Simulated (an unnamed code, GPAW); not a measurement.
# Energy-loss spectra of Ca3TiS (model structure) at finite momentum

Aim: the loss function of Ca3TiS (model structure) against energy and momentum transfer, as electron energy-loss or inelastic X-ray scattering sees it. The structure is a model built here, which may or may not match a known phase. It was built so: All O replaced by S and Sn replaced by Ti in the Pm-3m structure of Ca3SnO. The cell is first relaxed with the unnamed code.

Main program and level: GPAW 26.7.0; DFT, PBE, plane-wave PAW (GPAW data sets), scalar-relativistic, RPA, finite momentum transfer.

**1. Starting point**

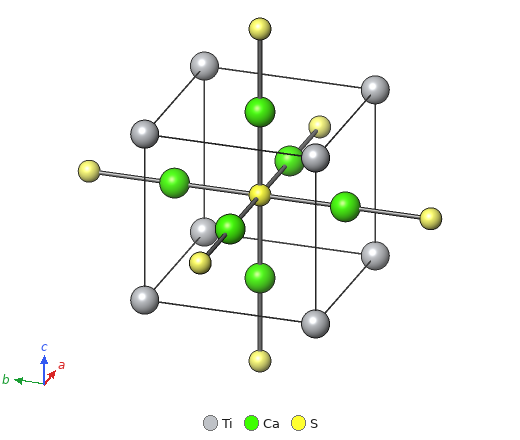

The cell as given, from a free direction (titanium light grey, calcium green, sulfur yellow). Some periodic images of atoms are drawn too.

**2. Relaxation**

The structure was built or cut out here, so it is relaxed before any spectrum is computed.

This step: DFT, PBE, plane-wave PAW, default files, scalar-relativistic, relaxation (unnamed code).

Input file input.yaml:

```yaml
crystal:
  lattice:
    - [5.19012005, 0.0, 0.0]
    - [0.0, 5.19012005, 0.0]
    - [0.0, 0.0, 5.19012005]
  atoms:
    - { symbol: Ti, position: [0.0, 0.0, 0.0] }
    - { symbol: Ca, position: [0.5, 0.5, 0.0] }
    - { symbol: Ca, position: [0.5, 0.0, 0.5] }
    - { symbol: Ca, position: [0.0, 0.5, 0.5] }
    - { symbol: S, position: [0.5, 0.5, 0.5] }
kpoints:
  mp_grid: { grid: [5, 5, 5] }
scf:
  occupations: { method: fermi_dirac, width: 0.05 }
hamiltonian:
  xc: pbe
output:
  forces: true
  stress: true
  write_density: true
  write_potential: true
  elf: true
  volumetric_format: npy
relax:
  f_tol: 0.02
  max_steps: 50
  cell: {}
```

Launch:

```sh
$ dft run input.yaml --threads 1 --pin off --max-ram 4096MiB --backend cpu --events-out ev --progress --plain --runs-dir out
```

Numbers of over 12 decimals in the logs are rounded to 6 here.

What it wrote:

```text
Engine: dft, aarch64-unknown-linux-gnu
Pseudopotentials: kind: paw
Pseudopotential: Ti, paw, valence charge 12, recommended cutoff 420 eV (normal), Ti.paw
Pseudopotential: Ca, paw, valence charge 10, recommended cutoff 420 eV (normal), Ca.paw
Pseudopotential: S, paw, valence charge 6, recommended cutoff 420 eV (normal), S.paw
Functional definition: PBE
  parameter kappa = 0.804
[...]
F+E_penalty+E_count = -8853.38107654 eV   max|allowed force component| = 4.207e-30 eV/Å   (the final SCF, on the basis selected at the relaxed cell)
  cell:  # Å, volume = 157.6684 Å³
    - [5.402336, 0, 0]
    - [0, 5.402336, 0]
    - [0, 0, 5.402336]
  atoms:
    - { symbol: Ti, position: [0, 0, 0] }
    - { symbol: Ca, position: [0.5, 0.5, 0] }
    - { symbol: Ca, position: [0.5, 0, 0.5] }
    - { symbol: Ca, position: [0, 0.5, 0.5] }
    - { symbol: S, position: [0.5, 0.5, 0.5] }
[key lines of the parts left out:]
SCF converged after 6 iterations
Free energy (F): -8853.381077 eV
Fermi energy:    6.244838 eV
P = ⅓ Tr σ = 0.0219 GPa (0.219 kbar)
```

Elapsed: 9.5 s, on 1 thread of Arm Neoverse V2, shared host; peak memory 0.4 GiB.

The steps of the relaxation:

```csv
step,energy less that of the first step (eV),largest force component (eV/Å),pressure (GPa),volume (Å³)
1,0.0000,0.0000,5.22,139.81
2,-0.2642,0.0000,0.08,157.35
3,-0.2643,0.0000,0.01,157.67
4*,-0.2652,0.0000,0.02,157.67
```

Relaxation steps marked * repeat the geometry before them on a plane-wave basis chosen anew for their cell, so energy and pressure can jump there.

Forces are held to the 48 operations that the run works with; a distortion that breaks them can't arise in this run.

| conventional cell, symmetrised | before | after | change |
| --- | --- | --- | --- |
| a (Å) | 5.190 | 5.402 | +4.1 % |
| b (Å) | 5.190 | 5.402 | +4.1 % |
| c (Å) | 5.190 | 5.402 | +4.1 % |
| volume (Å³/atom) | 27.96 | 31.53 | +12.8 % |

The relaxed structure:

```cif
data_structure
_symmetry_space_group_name_H-M 'P 1'
_symmetry_Int_Tables_number 1
_cell_length_a 5.4023
_cell_length_b 5.4023
_cell_length_c 5.4023
_cell_angle_alpha 90.000
_cell_angle_beta 90.000
_cell_angle_gamma 90.000
_cell_volume 157.67
loop_
_atom_site_label
_atom_site_type_symbol
_atom_site_fract_x
_atom_site_fract_y
_atom_site_fract_z
_atom_site_occupancy
Ti1 Ti 0.00000 0.00000 0.00000 1
Ca2 Ca 0.50000 0.50000 0.00000 1
Ca3 Ca 0.50000 0.00000 0.50000 1
Ca4 Ca 0.00000 0.50000 0.50000 1
S5 S 0.50000 0.50000 0.50000 1
```

The relaxation ends with a pressure of 0.02 GPa.

**3. Ground state**

First the ground state: is it a metal or has it a gap?

This step: DFT, PBE, plane-wave PAW (GPAW data sets), scalar-relativistic, ground state (GPAW 26.7.0).

Input file gs.py:

```python
from ase import Atoms
from ase.dft.bandgap import bandgap
from gpaw import GPAW, PW, FermiDirac

atoms = Atoms(['Ti', 'Ca', 'Ca', 'Ca', 'S'],
              cell=[[5.40233573, 0.00000000, 0.00000000],
                    [0.00000000, 5.40233573, 0.00000000],
                    [0.00000000, 0.00000000, 5.40233573]],
              scaled_positions=[[1.00000000, 1.00000000, 1.00000000],
                                [0.50000000, 0.50000000, 0.00000000],
                                [0.50000000, 1.00000000, 0.50000000],
                                [1.00000000, 0.50000000, 0.50000000],
                                [0.50000000, 0.50000000, 0.50000000]],
              pbc=[True, True, True])
atoms.calc = GPAW(mode=PW(450), xc='PBE', kpts={'size': (4, 4, 4), 'gamma': True},
                  occupations=FermiDirac(0.05), maxiter=150, txt='gs.txt')
print('energy (eV)', atoms.get_potential_energy())
print('Fermi level (eV)', atoms.calc.get_fermi_level())
print('valence electrons', atoms.calc.get_number_of_electrons())
print('gap (eV)', bandgap(atoms.calc, output=None)[0])
print('direct gap (eV)', bandgap(atoms.calc, direct=True, output=None)[0])
atoms.calc.write('gs.gpw')
```

Launch:

```sh
$ OMP_NUM_THREADS=1 python gs.py
```

What it wrote:

```text
__  _  _
 | _ |_)|_||  |
 |__||  | ||/\| - 26.7.0

Versions:
  Python: 3.12.14
  ASE:    3.29.0
  Numpy:  2.5.5
  Scipy:  1.18.1
  Libxc:  7.0.0

Input parameters:
  mode=PW(ecut=450.000000),
  kpts=MonkhorstPack(size=(4, 4, 4), gamma=True),
  maxiter=150,
  occupations=Occupations(name='fermi-dirac', width=0.05, fixmagmom=False),
  xc=XC(name='PBE')

Diagonalizing LCAO Hamiltonian
Converting LCAO to pw mode
[...]
| band index |      eig [eV] | occ [0-2] |
|          0 |       -53.323 |     2.000 |
|        ... |               |           |
|         18 |         0.582 |     2.000 |
|         19 |         0.582 |     2.000 |
[...]
|         30 |         6.578 |     0.000 |
|         31 |         6.578 |     0.000 |

No gap
No difference between direct/indirect transitions

--- standard output ---
energy (eV) -17.790472
Fermi level (eV) 4.314422
valence electrons 48.0
gap (eV) 0.0
direct gap (eV) 0.0
[key lines of the parts left out:]
Converged in 19 steps
Free energy:     -17.858287
dipole moment: (-34.924428, -34.924428, -34.924428)  # |e|*Ang
```

This step gave:

* energy: -17.79 eV
* Fermi energy: 4.314 eV
* electrons: 48

There are states at the Fermi level within the smearing, so the occupations stay smeared.

**4. Bands for the response**

The response needs many more empty bands than the density does.

This step: DFT, PBE, plane-wave PAW (GPAW data sets), scalar-relativistic, bands at fixed density (GPAW 26.7.0).

Input file nscf.py:

```python
from ase.dft.bandgap import bandgap
from gpaw import GPAW, FermiDirac

calc = GPAW('gs.gpw').fixed_density(kpts={'size': (6, 6, 6), 'gamma': True}, nbands=81, convergence={'bands': 75},
                                    occupations=FermiDirac(0.05), txt='nscf.txt')
print('gap (eV)', bandgap(calc, output=None)[0])
print('direct gap (eV)', bandgap(calc, direct=True, output=None)[0])
print('top band over the Fermi level (eV)', min(calc.get_eigenvalues(kpt=k)[74] for k in range(len(calc.get_ibz_k_points()))) - calc.get_fermi_level())
calc.write('full.gpw', mode='all')
```

Launch:

```sh
$ OMP_NUM_THREADS=1 python nscf.py
```

What it wrote:

```text
Diagonalizing LCAO Hamiltonian
Converting LCAO to pw mode
convergence criteria:
- Maximum integral of absolute [eigenst]ate change: 4e-08 eV^2 / valence electron
maximum number of iterations: 150

SCF iterations
|iter     |      energy | eigst |  dens |
|iter:   1||             | +3.42 |       |
|iter:   2||             | +2.21 |       |
|iter:   3||             | +1.23 |       |
[...]
|iter:  15||             | -6.73 |       |
|iter:  16||             | -7.20 |       |
|iter:  17||             | -7.61c|       |
SCF steps: 17
  __  _  _
 | _ |_)|_||  |
 |__||  | ||/\| - 26.7.0

Versions:
  Python: 3.12.14
  ASE:    3.29.0
  Numpy:  2.5.5
  Scipy:  1.18.1
  Libxc:  7.0.0

Input parameters:
  mode=PW(ecut=450.000000),
  convergence={'bands': 75},
  gpts=array([27, 27, 27]),
  kpts=MonkhorstPack(size=(6, 6, 6), gamma=True),
  maxiter=150,
  nbands=81,
  occupations=Occupations(name='fermi-dirac', width=0.05, fixmagmom=False),
  parallel={},
  xc=XC(name='PBE')

--- standard output ---
gap (eV) 0.0
direct gap (eV) 0.0
top band over the Fermi level (eV) 17.548657
```

**5. Loss at finite momentum**

At finite momentum transfer the loss function −Im 1/ε shows plasmons and single-particle transitions.

This step: DFT, PBE, plane-wave PAW (GPAW data sets), scalar-relativistic, RPA, finite momentum transfer (GPAW 26.7.0).

Input file eels.py:

```python
import numpy as np
from gpaw.response.df import DielectricFunction

df = DielectricFunction('full.gpw', frequencies={'type': 'nonlinear', 'domega0': 0.03, 'omega2': 8},
                        ecut=50,
                        eta=0.1,
                        nbands=75,
                        txt='df.txt')
for i, q_c in enumerate([[0.0000000000, 0.0000000000, 0.1666666667], [0.0000000000, 0.0000000000, 0.3333333333], [0.0000000000, 0.0000000000, 0.5000000000], [0.0000000000, 0.0000000000, 0.6666666667], [0.0000000000, 0.0000000000, 1.0000000000]]):
    df.get_eels_spectrum(xc='RPA', q_c=np.array(q_c), filename=f'eels_{i}.csv')
```

Launch:

```sh
$ OMP_NUM_THREADS=1 python eels.py
```

What it wrote:

```text
Using integrator: PointIntegrator
NonLinearFrequencyDescriptor(from 0.000 to 77.231 eV, 516 points)
Nonperiodic BCs:  [False False False]
Using integrator: PointIntegrator
NonLinearFrequencyDescriptor(from 0.000 to 77.231 eV, 516 points)
Nonperiodic BCs:  [False False False]
Using integrator: PointIntegrator

Calculating chi0 body with:
    Ground state adapter containing:
    Number of spins: 1
    Number of kpoints: 216
    Number of irreducible kpoints: 20
    Number of completely occupied states: 21
    Number of partially occupied states: 29

    Linear response parametrization:
    q_c: [0.0, 0.0, 0.1666666667]
    Number of frequency points: 516
    Planewave cutoff: 50.0
    Number of bands: 75
    Number of planewaves: 130
    Broadening (eta): 0.1

Integrating chi0 body.

Symmetries of q_c:
    Direct symmetries (Uq -> q): 8
    Indirect symmetries (TUq -> q): 0
In total 8 allowed symmetries.

60 groups of equivalent kpoints. 72.222222% reduction.

Integral kind: spectral function
```

Numbers from this step:

```
centre of weight of the strongest loss peak in the window : 11.71 eV
```

The loss function −Im 1/ε(q,E) has structure finer than the step of the table below, so its rows give means over 1 eV, whole bins alone (the curve runs from 0 to 17.5 eV). Peaks (eV: height): q = 0.19 Å⁻¹ 6.8: 0.741, 11.6: 2.58, 13.4: 1.14; q = 0.39 Å⁻¹ 11.6: 2.08; q = 0.58 Å⁻¹ 9.4: 0.923, 11.4: 1.63, 12.8: 1.30; q = 0.78 Å⁻¹ 11.8: 1.55.

The momentum lies along (0.00, 0.00, 1.00); shown as far as the bands summed reach, 17 eV; sum at mesh points, not converged in k. Loss function −Im 1/ε(q,E) against energy loss; means over each step:

```csv
energy loss (eV),q = 0.19 Å⁻¹,q = 0.39 Å⁻¹,q = 0.58 Å⁻¹,q = 0.78 Å⁻¹
1,0.0585,0.0715,0.0776,0.0740
2,0.155,0.137,0.114,0.0990
3,0.192,0.163,0.154,0.149
4,0.233,0.224,0.193,0.179
5,0.244,0.261,0.273,0.266
6,0.519,0.442,0.393,0.356
7,0.554,0.521,0.386,0.340
8,0.521,0.638,0.613,0.490
9,0.658,0.719,0.788,0.605
10,0.968,0.819,0.806,0.814
11,1.57,1.51,1.30,1.06
12,2.07,1.64,1.33,1.23
13,0.968,1.04,0.915,0.792
14,0.609,0.610,0.625,0.604
15,0.488,0.492,0.508,0.537
16,0.374,0.408,0.434,0.450
```

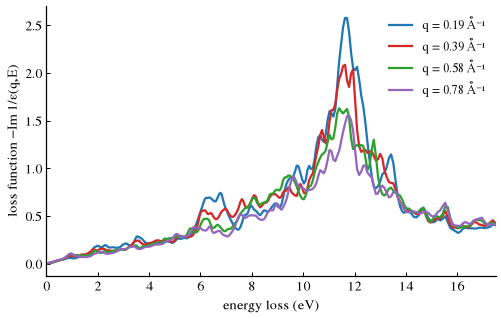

Loss function −Im 1/ε(q,E), plotted against energy loss.

**6. Loss with ALDA**

The adiabatic LDA kernel adds short-range exchange and correlation to the response; in crystals it binds no excitons.

This step: DFT, PBE, plane-wave PAW (GPAW data sets), scalar-relativistic, linear-response TDDFT with the ALDA kernel, finite momentum transfer (GPAW 26.7.0).

Input file eels.py:

```python
import numpy as np
from gpaw.response.df import DielectricFunction

df = DielectricFunction('full.gpw', frequencies={'type': 'nonlinear', 'domega0': 0.03, 'omega2': 8},
                        ecut=50,
                        eta=0.1,
                        nbands=75,
                        txt='df.txt')
for i, q_c in enumerate([[0.0000000000, 0.0000000000, 0.3333333333], [0.0000000000, 0.0000000000, 0.5000000000]]):
    df.get_eels_spectrum(xc='ALDA', q_c=np.array(q_c), filename=f'eels_{i}.csv')
```

Launch:

```sh
$ OMP_NUM_THREADS=1 python eels.py
```

What it wrote:

```text
Using integrator: PointIntegrator
NonLinearFrequencyDescriptor(from 0.000 to 77.231 eV, 516 points)
Nonperiodic BCs:  [False False False]
Using integrator: PointIntegrator
NonLinearFrequencyDescriptor(from 0.000 to 77.231 eV, 516 points)
Nonperiodic BCs:  [False False False]
Using integrator: PointIntegrator

Calculating chi0 body with:
    Ground state adapter containing:
    Number of spins: 1
    Number of kpoints: 216
    Number of irreducible kpoints: 20
    Number of completely occupied states: 21
    Number of partially occupied states: 29

    Linear response parametrization:
    q_c: [0.0, 0.0, 0.3333333333]
    Number of frequency points: 516
    Planewave cutoff: 50.0
    Number of bands: 75
    Number of planewaves: 122
    Broadening (eta): 0.1

Integrating chi0 body.

Symmetries of q_c:
    Direct symmetries (Uq -> q): 8
    Indirect symmetries (TUq -> q): 0
In total 8 allowed symmetries.

60 groups of equivalent kpoints. 72.222222% reduction.

Integral kind: spectral function
```

This step gave:

* centre of weight of the strongest loss peak in the window: 11.38 eV

The loss function −Im 1/ε(q,E) has structure finer than the step of the table below, so its rows give means over 2 eV, whole bins alone (the curve runs from 0 to 17.5 eV). Peaks (eV: height): q = 0.39 Å⁻¹ 11.6: 2.04; q = 0.58 Å⁻¹ 9.4: 0.970, 11.3: 1.61.

The momentum lies along (0.00, 0.00, 1.00); shown as far as the bands summed reach, 17 eV; sum at mesh points, not converged in k. Loss function −Im 1/ε(q,E) against energy loss; means over each step:

```csv
energy loss (eV),q = 0.39 Å⁻¹,q = 0.58 Å⁻¹
2,0.128,0.124
4,0.218,0.217
6,0.434,0.389
8,0.642,0.653
10,0.985,0.982
12,1.43,1.18
14,0.599,0.552
16,0.433,0.438
```

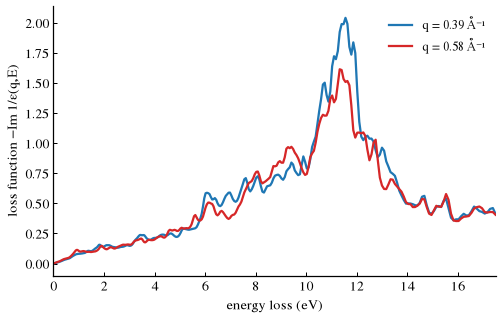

Loss function −Im 1/ε(q,E) against energy loss.

**7. Summary of results**

```
centre of weight of the strongest loss peak in the window (loss at finite momentum, q = 0.19 per Å) : 11.7 eV
centre of weight of the strongest loss peak in the window (loss with ALDA, q = 0.39 per Å)          : 11.4 eV
```

**Reading.** At q = 0.19 Å⁻¹ the loss function has distinct maxima near 6.8 eV, 9.8 eV, 11.7 eV and 13.4 eV. Loss at finite momentum: the centre of weight of the main loss peak, taken over the points above half height, moves from 11.7 eV at q = 0.19 Å⁻¹ to 11.5 eV at 0.78 Å⁻¹. Heights and fine structure depend on the k-mesh and the broadening typed. The window ends at 17 eV, and stronger loss can lie above it. 

[Machine, clock and banner lines and Python warnings are left out of the logs.]

[Logs are printed without paths, hosts, clocks, repeated set-up lines and the standing remarks that a program may print on its own settings, such as how far it seeks lower states.]

[Hosts, paths, dates, database ids (printed as entryN), source tags and the programs' standing remarks are cut or masked in the printed files.]
